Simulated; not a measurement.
# TlCrTe2: parallel and opposed starts

A self-consistent run ends on one state, which hangs on the start. Several orders of TlCrTe2 are therefore started and their energies compared.

Program: an electronic-structure code. Level of theory: PBEsol with U = 4.55 eV on Cr d; plane-wave spin-polarised DFT, collinear, default PAW files, self-consistent single point. Results are calculated unless marked as measured.

### Step 1. The structure

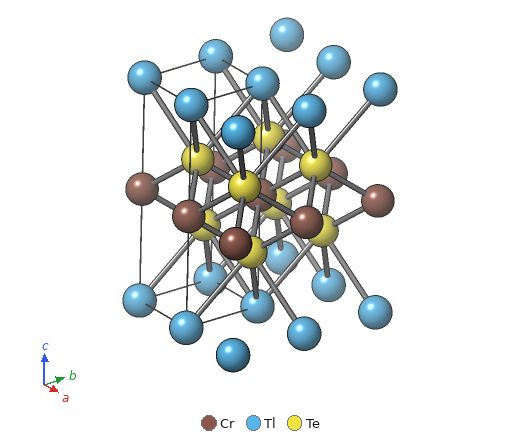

Start, viewed slightly off an axis; chromium brown, thallium blue, tellurium yellow. 2×2×1 cells are drawn. Bonds to atoms that aren't drawn are left out. Some periodic images of atoms are drawn too.

### Step 2. Start 1: ferro +

A self-consistent run from these starting moments shows which magnetic state they lead to.

All moments start parallel, the simplest order.

input.yaml reads:

```yaml
crystal:
  lattice:
    - [4.1098329924, 0.0, 0.0]
    - [-2.0549164962, 3.5592197767, 0.0]
    - [0.0, 0.0, 7.94888338]
  atoms:
    - { symbol: Cr, position: [0.0, 0.0, 0.5], spin: 3.0 }
    - { symbol: Tl, position: [0.0, 0.0, 0.0] }
    - { symbol: Te, position: [0.66666667, 0.33333333, 0.68330262] }
    - { symbol: Te, position: [0.33333333, 0.66666667, 0.31669738] }
magnetization:
  spin_polarized: true
kpoints:
  mp_grid: { grid: [6, 6, 4] }
hamiltonian:
  xc: pbesol
  hubbard: { sites: [{ species: Cr, l: d, u_eff: 4.55 }] }
scf:
  occupations: { method: fermi_dirac, width: 0.02 }
checkpoint:
  write: ground.run
  compress: false
  write_wavefunctions: false
  write_every: 100000
```

Run with:

```console
dft run input.yaml --threads 2 --pin off --max-ram 5120MiB --backend cpu --events-out ev --progress --plain --runs-dir out
```

Numbers of over 12 decimals in the logs are rounded to 6 here.

Output:

```text
Cr: projections on atomic orbitals take those of the free atom [Ne] 3s2 3p6 3d5 4s1, of charge +0.00 (hamiltonian.pseudopotentials.projection_atoms); the dataset's partial waves leave at most 7.0e-7 of an orbital's norm unspanned inside its sphere
Tl: projections on atomic orbitals take those of the free atom [Xe 4f14] 5d10 6s2 6p1, of charge +0.00 (hamiltonian.pseudopotentials.projection_atoms); the dataset's partial waves leave at most 3.0e-5 of an orbital's norm unspanned inside its sphere
Te: projections on atomic orbitals take those of the free atom [Kr] 4d10 5s2 5p4, of charge +0.00 (hamiltonian.pseudopotentials.projection_atoms); the dataset's partial waves leave at most 7.8e-6 of an orbital's norm unspanned inside its sphere
Engine: dft, aarch64-unknown-linux-gnu
Pseudopotentials: kind: paw
Pseudopotential: Cr, paw, valence charge 14, recommended cutoff 420 eV (normal), Cr.paw
Pseudopotential: Tl, paw, valence charge 13, recommended cutoff 420 eV (normal), Tl.paw
Pseudopotential: Te, paw, valence charge 16, recommended cutoff 420 eV (normal), Te.paw
Functional definition: PBEsol
  exchange = pbesol_x
  correlation = pbesol_c
Crystal: 4 atoms, lattice volume = 116.275 Å³
Basis set: ecut = 420 eV, 2259 PW (Γ)
Bands: 38, of which v1, the nominal top of the filled ones, is band 30 counted from 1 (29 counted from 0)
Symmetry: 12 space group operations
Space group: P-3m1 (ITA 164), of the structure as read, at distance tolerance 4.9e-5 Å
Magnetic group: BNS 164.85 (UNI 1315), of the structure as read, at distance tolerance 4.9e-5 Å
k-points: 24 of 144
Non-local potential: Cr, projectors of the file, l = 0: 3, l = 1: 2, l = 2: 3, l = 3: 1
Non-local potential: Tl, projectors of the file, l = 0: 2, l = 1: 2, l = 2: 2, l = 3: 1
Non-local potential: Te, projectors of the file, l = 0: 2, l = 1: 2, l = 2: 2, l = 3: 2
PAW form: soft (Blöchl's): semilocal exchange-correlation on the pseudo side does not see the compensation charge
PAW frozen core: Cr, regenerated for the run's functional, and the local potential with it (the file was generated under x = pbe(κ = 0.804, μ = 0.219515), c = pbe(β = 0.066725))
PAW frozen core: Tl, regenerated for the run's functional, and the local potential with it (the file was generated under x = pbe(κ = 0.804, μ = 0.219515), c = pbe(β = 0.066725))
PAW frozen core: Te, regenerated for the run's functional, and the local potential with it (the file was generated under x = pbe(κ = 0.804, μ = 0.219515), c = pbe(β = 0.066725))
PAW one-centre angular grid: Cr, 590 points (default); XC on 64 Gauss nodes
PAW one-centre angular grid: Tl, 590 points (default); XC on 64 Gauss nodes
PAW one-centre angular grid: Te, 590 points (default); XC on 64 Gauss nodes
Initial density: superposition of atomic densities (chi_scale 0.1, normalization cell)
Starting moments: Σ|m| = 3 μB on 1 of 4 sites
Initial wavefunctions: pseudopotential atomic-orbital guess
Functional: x = pbesol(κ = 0.804, μ = 0.123457), c = pbesol(β = 0.046)
SCF iter   1: F=—  HF=-28446.448345 eV  |F-HF|=—  |Δ(HF+E_count)|=         —  Δρ=4.12e-2 (↑4.12e-2 ↓3.11e-2)  dr2=6.44e0  dr2_m=2.47e-1  M=3.014 μB ∫|m|=3.940 μB  β_m=1.00  ethr=3.10e-3  ⟨swp⟩=7.2  Hψ=7580  notcnv=0
preconditioner: auto → Resta (q_TF=auto, 2.437 Å⁻¹)  ε∞=4.5  [insulator: Δε(μ)=0.183 eV  Ē_g=10.185 eV  σ=0.020 eV  W_gap=0.52  n_scr=36 (ndim 8)  ℏωp=19.2 eV  f_vac=0.006  D(μ)=0.38/eV (n_scr^D=0)  ε∞_Penn≈4.5]
spin=Collinear: Resta preconditioning applied to the charge; magnetization (m = ρ↑ − ρ↓) channel mixes plain (no charge-response kernel on spin).
SCF iter   2: F=—  HF=-28446.216957 eV  |F-HF|=—  |Δ(HF+E_count)|=   2.31e-1  Δρ=2.35e-2 (↑2.35e-2 ↓1.89e-2)  dr2=7.68e-1  dr2_m=4.12e-1  M=3.197 μB ∫|m|=4.722 μB  β_m=1.00  ethr=3.10e-3  ⟨swp⟩=3.0  Hψ=4178  notcnv=0  defer=92
preconditioner: auto → Kerker (q_TF=auto, 2.437 Å⁻¹)  [metal: Δε(μ)=0.009 eV  Ē_g=10.035 eV  σ=0.020 eV  W_gap=0.12  n_scr=36 (ndim 8)  ℏωp=19.2 eV  f_vac=0.009  D(μ)=1.89/eV (n_scr^D=4)]
spin=Collinear: Kerker preconditioning applied to the charge; magnetization (m = ρ↑ − ρ↓) channel mixes plain (no charge-response kernel on spin).
SCF iter   3: F=—  HF=-28446.191446 eV  |F-HF|=—  |Δ(HF+E_count)|=   2.55e-2  Δρ=6.50e-3 (↑6.50e-3 ↓5.89e-3)  dr2=5.42e-1  dr2_m=3.70e-3  M=3.182 μB ∫|m|=4.844 μB  β_m=1.00  ethr=1.30e-3  ⟨swp⟩=2.4  Hψ=2305  notcnv=0  defer=87
SCF iter   4: F=—  HF=-28446.241396 eV  |F-HF|=—  |Δ(HF+E_count)|=   4.99e-2  Δρ=7.60e-3 (↑7.60e-3 ↓3.43e-3)  dr2=1.17e-1  dr2_m=5.76e-3  M=3.177 μB ∫|m|=4.817 μB  β_m=0.30  ethr=9.18e-4  ⟨swp⟩=3.0  Hψ=3558  notcnv=0  defer=87
SCF iter   5: F=—  HF=-28446.326750 eV  |F-HF|=—  |Δ(HF+E_count)|=   8.54e-2  Δρ=1.30e-2 (↑1.30e-2 ↓1.93e-3)  dr2=3.52e-1  dr2_m=3.53e-2  M=3.229 μB ∫|m|=5.025 μB  β_m=1.00  ethr=1.98e-4  ⟨swp⟩=3.3  Hψ=4292  notcnv=0  defer=76
SCF iter   6: F=—  HF=-28446.308363 eV  |F-HF|=—  |Δ(HF+E_count)|=   1.84e-2  Δρ=2.14e-3 (↑1.17e-3 ↓2.14e-3)  dr2=1.11e-2  dr2_m=2.52e-3  M=3.181 μB ∫|m|=4.978 μB  β_m=0.30  ethr=1.98e-4  ⟨swp⟩=3.1  Hψ=2775  notcnv=0  defer=76
SCF iter   7: F=—  HF=-28446.336362 eV  |F-HF|=—  |Δ(HF+E_count)|=   2.80e-2  Δρ=3.37e-3 (↑3.37e-3 ↓1.00e-3)  dr2=1.44e-2  dr2_m=4.22e-3  M=3.181 μB ∫|m|=4.950 μB  β_m=0.30  ethr=1.88e-5  ⟨swp⟩=3.0  Hψ=3250  notcnv=0  defer=76
Mixer restart at iter 7: flushing history
spin-set hold released at iteration 7 (site moments contracting): the magnetisation degrees of freedom join the quasi-Newton model from the next iteration; the mixer history was flushed
SCF iter   8: F=—  HF=-28446.349346 eV  |F-HF|=—  |Δ(HF+E_count)|=   1.30e-2  Δρ=1.32e-3 (↑1.32e-3 ↓7.19e-4)  dr2=3.28e-3  dr2_m=7.62e-4  M=3.181 μB ∫|m|=4.974 μB  β_m=0.56  ethr=1.88e-5  ⟨swp⟩=2.0  Hψ=2224  notcnv=0  defer=77
SCF iter   9: F=—  HF=-28446.362527 eV  |F-HF|=—  |Δ(HF+E_count)|=   1.32e-2  Δρ=6.57e-4 (↑6.57e-4 ↓4.17e-4)  dr2=1.69e-3  dr2_m=5.42e-5  M=3.181 μB ∫|m|=4.999 μB  β_m=0.56  ethr=5.56e-6  ⟨swp⟩=2.2  Hψ=3486  notcnv=0  defer=77
SCF iter  10: F=—  HF=-28446.363073 eV  |F-HF|=—  |Δ(HF+E_count)|=   5.46e-4  Δρ=6.65e-4 (↑6.65e-4 ↓2.25e-4)  dr2=3.05e-4  dr2_m=1.93e-4  M=3.182 μB ∫|m|=5.023 μB  β_m=0.78  ethr=2.86e-6  ⟨swp⟩=2.0  Hψ=2186  notcnv=0  defer=77
SCF iter  11: F=—  HF=-28446.363200 eV  |F-HF|=—  |Δ(HF+E_count)|=   1.28e-4  Δρ=2.40e-4 (↑2.40e-4 ↓6.58e-5)  dr2=6.63e-5  dr2_m=2.10e-5  M=3.182 μB ∫|m|=5.030 μB  β_m=0.85  ethr=5.17e-7  ⟨swp⟩=2.0  Hψ=2287  notcnv=0  defer=77
SCF iter  12: F=—  HF=-28446.363210 eV  |F-HF|=—  |Δ(HF+E_count)|=   9.39e-6  Δρ=2.42e-5 (↑1.72e-5 ↓2.42e-5)  dr2=4.26e-6  dr2_m=1.03e-7  M=3.182 μB ∫|m|=5.033 μB  β_m=0.92  ethr=1.12e-7  ⟨swp⟩=2.0  Hψ=3147  notcnv=0  defer=77
SCF iter  13: F=—  HF=-28446.363210 eV  |F-HF|=—  |Δ(HF+E_count)|=   6.23e-7  Δρ=8.04e-6 (↑8.04e-6 ↓7.35e-6)  dr2=1.14e-6  dr2_m=6.03e-9  M=3.182 μB ∫|m|=5.033 μB  β_m=0.96  ethr=7.21e-9  ⟨swp⟩=2.2  Hψ=2117  notcnv=0  defer=77
SCF iter  14: F=—  HF=-28446.363210 eV  |F-HF|=—  |Δ(HF+E_count)|=   5.27e-8  Δρ=9.17e-6 (↑9.17e-6 ↓4.34e-6)  dr2=4.93e-7  dr2_m=1.01e-8  M=3.182 μB ∫|m|=5.034 μB  β_m=0.98  ethr=1.93e-9  ⟨swp⟩=2.5  Hψ=2483  notcnv=0  defer=77
SCF iter  15: F=-28446.363210 eV  HF=-28446.363210 eV  |F-HF|=1.09e-8  |Δ(HF+E_count)|=   5.50e-8  Δρ=1.40e-6 (↑1.40e-6 ↓6.92e-7)  dr2=1.01e-8  dr2_m=3.39e-10  M=3.182 μB ∫|m|=5.033 μB  ethr=1.69e-10  ⟨swp⟩=1.9  Hψ=4076  notcnv=0
SCF 1 converged in 15 iterations: F = -28446.363210 eV  dr2 = 1.01e-8
  greatest PAW one-centre occupation: 1.000 electrons in one spin orbital (limit 2), on the Cr atom at site 0 (counted from 0), in its partial waves of l = 0
SCF converged after 15 iterations
Magnetization: 3.1818 μB (31.0909 up, 27.9091 down)
Absolute magnetization: 5.0373 μB (∫|ρ↑−ρ↓|, with the PAW one-centre terms)
Spin contamination: 0.7422 ħ² per cell (⟨S²⟩ above its minimum at these occupations)
Per-site moments (μB) at R_I (Å): [(3.741392, 1.148591), (-0.039661, 1.427005), (-0.272991, 1.148591), (-0.272991, 1.148591)]
Free energy (F): -28446.363210 eV
Harris-Foulkes:  -28446.363210 eV  (|F-HF|=1.09e-8)
Internal energy: -28446.360672 eV  (E = F + TS)
E sigma→0 (E₀):  -28446.361941 eV
Entropy (-TS):   -0.002538 eV (-0.634 meV/atom)
Fermi energy:    9.053297 eV
--- Per-component energies (eV) ---
  E_band       = -790.778819
  E_kinetic    = 1036.448689
  E_local      = -5874.133638  (includes V_loc(G=0)·N_el)
  E_nonlocal   = -208.817013
  E_hartree    = 3034.101361
  E_xc         = -612.514417
  E_vxc        = -525.721118  (∫ρ·V_xc dr)
  E_hubbard    = 1.688845  (on-site DFT+U / exact-exchange correction)
  E_vhub       = -7.678799  (the Hubbard potential's part of the band-sum identity)
  E_paw        = -20358.559897  (= ΣΔE_a)
  E_vpaw       = -1279.073315  (= ΣTr[D̂ρ^β])
  E_aug_tail   = 0.000024  (compensation charges beyond the density's cutoff)
  E_ewald      = -5465.522521
  E_core_change = 0.947895  (= ΣΔE_core)
  E_smearing   = -0.002538  (= −TS)
  E_closure    = -0.000000  (closes the sum)
  Σ components = -28446.363210   (vs F -28446.363210, Δ=0.00e0)
Occupation matrices written to <dir>
```

Elapsed: 9.8 s, on 2 threads of Arm Neoverse V1, shared host; peak memory 0.56 GiB.

The column dr2 measures how far the density is from self-consistency, as an energy; F and HF (Harris–Foulkes) agree once it is small.

Site moment by atom:

| atom | site moment (μB) |
| --- | --- |
| Cr1 | 3.74 |
| Tl2 | -0.04 |
| Te3 | -0.27 |
| Te4 | -0.27 |

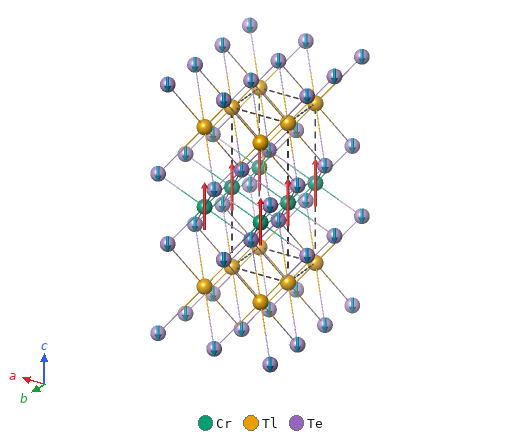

Site moment as arrows, the longest 3.74 μB. Up and down stand for the sign. Arrows give size and sign along the axis of quantisation, drawn up and down the page. Each arrow also spans its atom, so small moments look longer than they are. The two directions have two colours. 1×2×1 cells are drawn. Some periodic images of atoms are drawn too.

The run ends ferromagnetic, with moments up to 3.74 μB.

### Step 3. Start 2: antiferro q=(0,1/2,0) +−

Wavevectors q are in fractions of the reciprocal vectors of the first cell as typed.

Opposed moments come next; the k mesh has the same density, so that energies compare.

To compare like with like, the orbital state of the lowest run so far is carried over.

The cell is doubled to 8 atoms to hold this order.

input.yaml reads:

```yaml
crystal:
  lattice:
    - [4.1098329924, 0.0, 0.0]
    - [-4.1098329924, 7.1184395534, 0.0]
    - [0.0, 0.0, 7.94888338]
  atoms:
    - { symbol: Cr, position: [0.0, 0.0, 0.5], spin: 3.0 }
    - { symbol: Cr, position: [0.0, 0.5, 0.5], spin: -3.0 }
    - { symbol: Tl, position: [0.0, 0.0, 0.0] }
    - { symbol: Tl, position: [0.0, 0.5, 0.0] }
    - { symbol: Te, position: [0.66666667, 0.166666665, 0.68330262] }
    - { symbol: Te, position: [0.66666667, 0.666666665, 0.68330262] }
    - { symbol: Te, position: [0.33333333, 0.333333335, 0.31669738] }
    - { symbol: Te, position: [0.33333333, 0.833333335, 0.31669738] }
magnetization:
  spin_polarized: true
kpoints:
  mp_grid: { grid: [6, 3, 4] }
hamiltonian:
  xc: pbesol
  hubbard:
    occupation_matrices:
      a0_more:
        matrix:
          - [0.9849, 0.0, 0.0, 0.0, 0.0]
          - [0.0, 0.8381, 0.0, 0.0, 0.1099]
          - [0.0, 0.0, 0.8381, 0.1099, 0.0]
          - [0.0, 0.0, 0.1099, 0.9082, 0.0]
          - [0.0, 0.1099, 0.0, 0.0, 0.9082]
      a0_less:
        matrix:
          - [0.0293, 0.0, 0.0, 0.0, 0.0]
          - [0.0, 0.1024, 0.0, 0.0, -0.0546]
          - [0.0, 0.0, 0.1024, -0.0546, 0.0]
          - [0.0, 0.0, -0.0546, 0.0742, 0.0]
          - [0.0, -0.0546, 0.0, 0.0, 0.0742]
    sites:
      - { site: 0, l: d, u_eff: 4.55, starting_ns: [{ spin: up, occupation_matrix: a0_more }, { spin: down, occupation_matrix: a0_less }] }
      - { site: 1, l: d, u_eff: 4.55, starting_ns: [{ spin: up, occupation_matrix: a0_less }, { spin: down, occupation_matrix: a0_more }] }
scf:
  occupations: { method: fermi_dirac, width: 0.02 }
  lower_state_search: "off"
checkpoint:
  write: ground.run
  compress: false
  write_wavefunctions: false
  write_every: 100000
```

Output:

```text
[...]
Crystal: 8 atoms, lattice volume = 232.549 Å³
Basis set: ecut = 420 eV, 4537 PW (Γ)
Bands: 75, of which v1, the nominal top of the filled ones, is band 59 counted from 1 (58 counted from 0)
Symmetry: 4 space group operations
[...]
k-points: 28 of 72
[...]
Starting moments: Σ|m| = 6 μB on 2 of 8 sites
Starting magnetic order: antiferromagnet; a translation exchanges its spin sublattices: spin-degenerate at every k-point
[...]
SCF iter   1: F=—  HF=-56893.753140 eV  |F-HF|=—  |Δ(HF+E_count)|=         —  Δρ=3.70e-2 (↑3.70e-2 ↓3.70e-2)  dr2=1.34e1  dr2_m=4.96e-1  M=0.000 μB ∫|m|=7.576 μB  β_m=1.00  ethr=3.10e-3  ⟨swp⟩=6.1  Hψ=7910  notcnv=0  defer=33
[...]
SCF iter  15: F=-56892.574532 eV  HF=-56892.574532 eV  |F-HF|=3.71e-8  |Δ(HF+E_count)|=   1.27e-7  Δρ=1.56e-6 (↑1.56e-6 ↓1.56e-6)  dr2=3.83e-8  dr2_m=1.23e-9  M=0.000 μB ∫|m|=9.281 μB  ethr=8.47e-11  ⟨swp⟩=2.0  Hψ=4790  notcnv=0
SCF 1 converged in 15 iterations: F = -56892.574532 eV  dr2 = 3.83e-8
[...]
SCF converged after 15 iterations
Magnetization: 0.0000 μB (59.0000 up, 59.0000 down)
Absolute magnetization: 9.3024 μB (∫|ρ↑−ρ↓|, with the PAW one-centre terms)
[...]
Per-site moments (μB) at R_I (Å): [(3.717068, 1.148591), (-3.717068, 1.148591), (0.020611, 1.427005), (-0.020611, 1.427005), (-0.086144, 1.148591), (0.086144, 1.148591), (0.086144, 1.148591), (-0.086144, 1.148591)]
Free energy (F): -56892.574532 eV
[...]
Internal energy: -56892.568091 eV  (E = F + TS)
E sigma→0 (E₀):  -56892.571311 eV
Entropy (-TS):   -0.006440 eV (-0.805 meV/atom)
Fermi energy:    9.042489 eV
[...]
--- Specified on-site occupations, and those of the state reported ---
  electrons in the specified blocks: 9.7200 specified, 9.6969 found
  site 0 (l=d) ↑: largest change of an orbital's occupation 0.0167; electrons 4.4775 specified, 4.4652 found; spectral distance 0.0172
  site 1 (l=d) ↓: largest change of an orbital's occupation 0.0167; electrons 4.4775 specified, 4.4652 found; spectral distance 0.0172
[...]
Occupation matrices written to <dir>
```

Wall time 21 s (2 threads); peak memory 1.1 GiB; 41 s of CPU time.

Site moment by atom:

| atom | site moment (μB) |
| --- | --- |
| Cr1 | 3.72 |
| Cr2 | -3.72 |
| Tl3 | 0.02 |
| Tl4 | -0.02 |
| Te5 | -0.09 |
| Te6 | 0.09 |
| Te7 | 0.09 |
| Te8 | -0.09 |

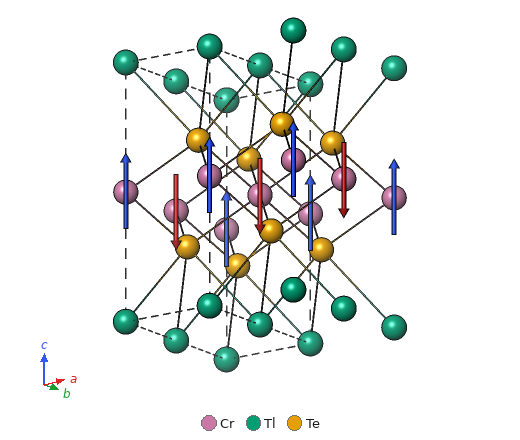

Site moment as arrows, the longest 3.72 μB. Up and down stand for the sign. Arrows give size and sign along the axis of quantisation, drawn up and down the page. The two directions have two colours. Bonds to atoms that aren't drawn are left out. 2×1×1 cells are drawn. Some periodic images of atoms are drawn too.

The program warns that the typed orbital occupations were not kept in this run.

The run ends antiferromagnetic, with moments up to 3.72 μB, 19.0 meV an atom above the first run in free energy.

### Step 4. The states side by side

Lowest of the starts tried; no proof of the ground state. Ranking, by row:

| typed order | final state | order kept | energy over the lowest (meV an atom) | energy (meV a magnetic atom) | largest moment (μB) | net moment (μB a cell) | atoms |
| --- | --- | --- | --- | --- | --- | --- | --- |
| ferro + | ferromagnetic | yes | 0 | 0 | 3.741 | 3.182 | 4 |
| antiferro q=(0,1/2,0) +- | antiferromagnetic | yes | 18.99 | 75.94 | 3.717 | 0 | 8 |

### Step 5. Summary of results

```
lowest state found                : ferromagnetic (typed ferro +)
largest site moment in that state : 3.74 μB
net moment a cell in that state   : 3.18 μB
next state                        : antiferromagnetic, 75.9 meV a magnetic atom higher
```

Of the runs that finished, the ferromagnetic state from the start «ferro +» lies lowest, with moments up to 3.74 μB, 76 meV a magnetic atom below the next, an antiferromagnetic state. The moments on Cr change by no more than 1 % between the orders, so they keep their size. A coupling run on the lowest state with moments reads a negative rotation (-24 meV a cell at q = (0.00, 0.00, -0.50) of its cell, a point of a coarse mesh), so another order, collinear or not, may lie lower; for orders in the ranking the self-consistent energies outweigh this reading. Some runs did not keep the orbital occupations they were started from; how far that moves their energies was not tested.

Caveats: Only free energies at a smearing of 0.02 eV are compared; with states at the Fermi level the differences shift at zero width. Only 2 distinct end states were reached, which is no proof of the ground state: further patterns and wavevectors are not in the ranking. The cell is a computed entry of a database, at its computed volume; whether it is the phase that this substance takes at low temperature was not checked, so the results belong to this structure alone. This state has no gap, for one spin at least. Whether the real crystal is a metal was not checked: correlation or a distortion that this level or cell lacks can open a gap in such compounds, and a U can create order in a metal.

[Logs and program files are shortened in this print: banners, set-up blocks, solver, clock and traceback lines can be left out without a mark of their own.]

[Logs are printed without paths, hosts, clocks, repeated set-up lines and the standing remarks that a program may print on its own settings, such as how far it seeks lower states.]

[Hosts, paths, dates, database ids (printed as entryN), source tags and the programs' standing remarks are cut or masked in the printed files.]

[Where a cell is said to come from a database of computed structures, the database is the Materials Project.]
